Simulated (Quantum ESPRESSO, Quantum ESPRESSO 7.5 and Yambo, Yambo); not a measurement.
# Excitons of CdSe (F-43m): kernels and approximations

Wanted: excitons and ε₂ of CdSe (F-43m), with cost.

Calculated with Quantum ESPRESSO 7.5 and Yambo 5.3.0; PBE and many-body steps on it, plane waves.

### Step 1. Set-up

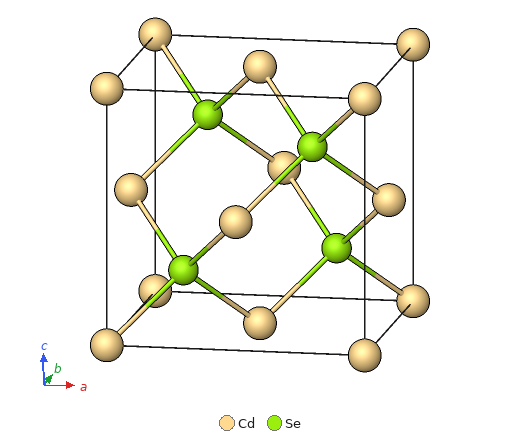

The starting structure, seen slightly off an axis (cadmium orange, selenium green). This picture shows the conventional cell, with its axes. Bonds to atoms that aren't drawn are left out. Some periodic images of atoms are drawn too.

The lattice is a measured one from papers, the positions are the Materials Project's; both are kept fixed.

### Step 2. Empty states on the mesh, 4×4×4 mesh, 147 bands

This step: Quantum ESPRESSO 7.5; DFT, PBE, plane waves, norm-conserving pseudopotentials.

The sums over transitions need many empty states on a uniform mesh; this step solves for them.

File pw.in:

```
&control
  calculation = 'nscf'
  prefix = 'x'
  outdir = 'o'
  pseudo_dir = 'pseudo'
/
&system
  ibrav = 0
  nat = 2
  ntyp = 2
  ecutwfc = 104.0
  nbnd = 147
  force_symmorphic = .true.
/
&electrons
  conv_thr = 1e-9
  electron_maxstep = 80
  diago_full_acc = .true.
  diago_thr_init = 5e-6
/
ATOMIC_SPECIES
  Cd 112.41 Cd.upf
  Se 78.971 Se.upf
CELL_PARAMETERS angstrom
  0.0000000000 3.0250000000 3.0250000000
  3.0250000000 0.0000000000 3.0250000000
  3.0250000000 3.0250000000 0.0000000000
ATOMIC_POSITIONS crystal
  Cd 0.0000000000 0.0000000000 0.0000000000
  Se 0.7500000000 0.7500000000 0.7500000000
K_POINTS automatic
  4 4 4 0 0 0
```

Command:

```console
OMP_NUM_THREADS=1 mpirun -n 4 pw.x -nk 4 -in pw.in > pw.out
```

What it wrote:

```text
Program PWSCF v.7.5 starts

     This program is part of the open-source Quantum ESPRESSO suite
     for quantum simulation of materials; please cite
         "P. Giannozzi et al., J. Phys.:Condens. Matter 21 395502 (2009);
         "P. Giannozzi et al., J. Phys.:Condens. Matter 29 465901 (2017);
         "P. Giannozzi et al., J. Chem. Phys. 152 154105 (2020);
     in publications or presentations arising from this work. More details at

     Atomic positions and unit cell read from directory:
     o/x.save/

     Message from routine setup:
[...]
59.1124  59.2374  60.0945  60.0945  61.0949  61.0949  61.8136  61.8683
     [... 7 further rows ...]
    95.6363  95.6363  95.9525  95.9525  96.4256  97.4952  97.4952  99.2632
   100.3883 100.4579 100.4579

          k = 0.3536 0.0000 0.0000 (  6715 PWs)   bands (ev):

     [... further k-points ...]

     highest occupied, lowest unoccupied level (ev):     8.3376    8.9804

     XML data file, pseudopotentials, collected wavefunctions

=------------------------------------------------------------------------------=
   JOB DONE.
=------------------------------------------------------------------------------=
```

Run time: 22 s. Hardware: 4 MPI ranks of Arm Neoverse V1, shared host; peak memory 0.54 GiB; 87 s of CPU time.

This step gave:

```yaml
gap: 0.6428 eV
k_of_the_valence_top: 0, 0, 0
k_of_the_conduction_bottom: 0, 0, 0
least_direct_gap: 0.6428 eV
k_points_computed: 8
lowest_point_of_the_top_converged_band_above_the_valence_top: 91.6918 eV
```

On this mesh the gap is 0.643 eV.

The density comes from a self-consistent run that is not shown.

### Step 3. Conversion and set-up

This step: Yambo 5.3.0; conversion and set-up on PBE, plane waves, norm-conserving pseudopotentials.

The states are converted to the many-body program's format and the q mesh is built.

Command:

```console
(cd o/x.save; p2y > p2y.log; mv SAVE ../..); yambo > setup.log
```

What it wrote:

```text
 Yambo, version 5.3.0

 [02] CORE Variables Setup
 =========================

  [02.01] Unit cells
  ==================

  Cell kind             :  FCC
  Atoms in the cell     :  Cd  Se
  number of Cd atoms    :  1
  number of Se atoms    :  1

  List of atomic masses
  Mass of Cd    :  112.4100
  Mass of Se    :  78.97100

  List of atomic coordinates    : [cc]
  Cd1       :  0.000000  0.000000  0.000000  order 1
  Se1       :  8.574632  8.574632  8.574632  order 2

  Alat factors          :  5.716422  5.716422  5.716422 [a.u.]
  Direct lattice volume :  373.5964 [a.u.]
[...]
==========================================

 IBZ Q-points                                      :   8
 BZ  Q-points                                      :   64

 K/Q-points units:
 rlu = crystal or reduced units; cc = cartesian coordinates; iku = interal k-units

 Q [1]          [rlu]:  0.000000  0.000000  0.000000
 Q [2]          [rlu]: -0.89146E-17 -0.89146E-17  0.25000
 Q [3]          [rlu]:  0.17829E-16  0.17829E-16 -0.50000
[...]
Q [7]          [rlu]:  0.66020E-16 -0.50000     -0.50000
 Q [8]          [rlu]:  0.250000 -0.500000 -0.250000

  [03.01] X indexes
  =================

   [03.01.01] Sigma indexes
   ========================

 [06] Game Over & Game summary
```

### Step 4. Screening and self-energy, 4×4×4 mesh, 147 bands, screening to 163.3 eV

G0W0 replaces the xc potential by the self-energy, built once from these orbitals. Only a window of levels is corrected, while the sums run over the empty bands that the input names.

This step: G0W0 on PBE, plane waves, norm-conserving pseudopotentials.

File gw1.in:

```
HF_and_locXC
gw0
dyson
ppa
em1d
rim_cut
RandQpts= 1000000
RandGvec= 1 RL
EXXRLvcs= 104 Ry
VXCRLvcs= 416 Ry
Chimod= "HARTREE"
% BndsRnXp
 1 | 147 |
%
NGsBlkXp= 12 Ry
% LongDrXp
 1 | 1 | 1 |
%
% GbndRnge
 1 | 147 |
%
DysSolver= "n"
ExtendOut
PPAPntXp= 27.21138 eV
% QPkrange
 1 | 1 | 21 | 24 |
%
```

Command:

```console
OMP_NUM_THREADS=1 mpirun -n 4 yambo -F gw1.in -J gw1 -C gw1 > gw1.log
```

What it wrote:

```text
 Yambo, version 5.3.0

 [02] CORE Variables Setup
 =========================

  [... cell, symmetries and grids as in the set-up ...]

  [02.05] Energies & Occupations
  ==============================

  [X] === General ===
  [X] Electronic Temperature                        :  0.000000  0.000000 [eV K]
  [X] Bosonic    Temperature                        :  0.000000  0.000000 [eV K]
  [X] Finite Temperature mode                       : no
  [X] El. density                                   :  0.79478E+24 [cm-3]
[...]
Sx RL components                                 :   6855

   QP @ state[ 1 ] K range                          :  1  1
   QP @ state[ 1 ] b range                          :  21  24
   GF energies kind                                 : Perdew, Burke & Ernzerhof(X)+Perdew, Burke & Ernzerhof(C)
   GF WF`s kind                                     : Perdew, Burke & Ernzerhof(X)+Perdew, Burke & Ernzerhof(C)
   Xs energies kind                                 : Perdew, Burke & Ernzerhof(X)+Perdew, Burke & Ernzerhof(C)
   Xs WF`s kind                                     : Perdew, Burke & Ernzerhof(X)+Perdew, Burke & Ernzerhof(C)

 [11] Game Over & Game summary
```

Numbers from this step:

- G0W0 gap on the points computed: 1.287 eV
- starting gap on the mesh: 0.6428 eV
- k of the valence top: 0, 0, 0
- k of the conduction bottom: 0, 0, 0
- least direct G0W0 gap on the computed points: 1.287 eV

The gap on the mesh goes from 0.64 eV to 1.29 eV, a correction of +0.64 eV.

The gap opens by 0.644 eV; the next steps shift the empty bands rigidly by 0.644 eV.

### Step 5. Empty states on the mesh, 4×4×4 mesh, 34 bands

This step: Quantum ESPRESSO 7.5; DFT, PBE, plane waves, norm-conserving pseudopotentials.

Changes to pw.in since step 2:

```diff
@@ -11,3 +11,3 @@
   ecutwfc = 104.0
-  nbnd = 147
+  nbnd = 34
   force_symmorphic = .true.
```

Command:

```console
OMP_NUM_THREADS=1 mpirun -n 4 pw.x -nk 4 -in pw.in > pw.out
```

What it wrote:

```text
[banner, memory and clock lines left out]
Program PWSCF v.7.5 starts

     Atomic positions and unit cell read from directory:
     o/x.save/

     Message from routine setup:
     using ibrav=0 with symmetry is DISCOURAGED, use correct ibrav instead

     G-vector sticks info

     bravais-lattice index     =            0
     lattice parameter (alat)  =       8.0842  a.u.
     unit-cell volume          =     373.5964 (a.u.)^3
     number of atoms/cell      =            2
     number of atomic types    =            2
     number of electrons       =        44.00
[...]
-198.7240-138.2021-138.2021-138.2021 -93.3810 -54.4432 -54.4431 -54.4431
[...]
25.9937  26.5798

          k =-0.3536-0.3536 0.3536 (  6658 PWs)   bands (ev):

  -198.7240-138.2021-138.2021-138.2021 -93.3810 -54.4433 -54.4431 -54.4431
[...]
0.7673   0.7673   1.0499   3.8616   7.5667   7.5667  10.7555  14.7983
    14.7983  15.7985  18.4207  20.5168  20.5168  21.5133  22.1255  22.1255
    27.5318  28.8197

          k = 0.3536 0.0000 0.0000 (  6715 PWs)   bands (ev):

     [... further k-points ...]

     highest occupied, lowest unoccupied level (ev):     8.3376    8.9804

     XML data file, pseudopotentials, collected wavefunctions
```

Run time: 3.6 s. Hardware: 4 MPI ranks; peak memory 0.3 GiB.

Numbers from this step:

| Item | Value |
| --- | --- |
| gap | 0.6428 eV |
| k of the valence top | 0, 0, 0 |
| k of the conduction bottom | 0, 0, 0 |
| least direct gap | 0.6428 eV |
| k points computed | 8 |
| lowest point of the top converged band, above the valence top | 17.54 eV |

On this mesh the gap is 0.643 eV.

### Step 6. Conversion and set-up

This step: Yambo 5.3.0; conversion and set-up on PBE, plane waves, norm-conserving pseudopotentials.

Command:

```console
(cd o/x.save; p2y > p2y.log; mv SAVE ../..); yambo > setup.log
```

What it wrote:

```text
 Yambo, version 5.3.0

 [02] CORE Variables Setup
 =========================

  [02.01] Unit cells
  ==================

  Cell kind             :  FCC
  Atoms in the cell     :  Cd  Se
  number of Cd atoms    :  1
  number of Se atoms    :  1

  List of atomic masses
  Mass of Cd    :  112.4100
  Mass of Se    :  78.97100

  List of atomic coordinates    : [cc]
  Cd1       :  0.000000  0.000000  0.000000  order 1
  Se1       :  8.574632  8.574632  8.574632  order 2

  Alat factors          :  5.716422  5.716422  5.716422 [a.u.]
  Direct lattice volume :  373.5964 [a.u.]
[...]
==========================================

 IBZ Q-points                                      :   8
 BZ  Q-points                                      :   64

 K/Q-points units:
 rlu = crystal or reduced units; cc = cartesian coordinates; iku = interal k-units

 Q [1]          [rlu]:  0.000000  0.000000  0.000000
 Q [2]          [rlu]: -0.89146E-17 -0.89146E-17  0.25000
 Q [3]          [rlu]:  0.17829E-16  0.17829E-16 -0.50000
[...]
Q [7]          [rlu]:  0.66020E-16 -0.50000     -0.50000
 Q [8]          [rlu]:  0.250000 -0.500000 -0.250000

  [03.01] X indexes
  =================

   [03.01.01] Sigma indexes
   ========================

 [06] Game Over & Game summary
```

(Part 1 of 4 ends here.)

[Paths, hosts, dates, memory and timing lines, banners, echoed tables and standing remarks are left out of the program output.]

[Logs are printed without paths, hosts, clocks, repeated set-up lines and the standing remarks that a program may print on its own settings, such as how far it seeks lower states.]

[Runs of the session that timed out or met a known fault of the program may be left out.]

[Hosts, paths, dates, database ids (printed as entryN), source tags and the programs' standing remarks are cut or masked in the printed files.]
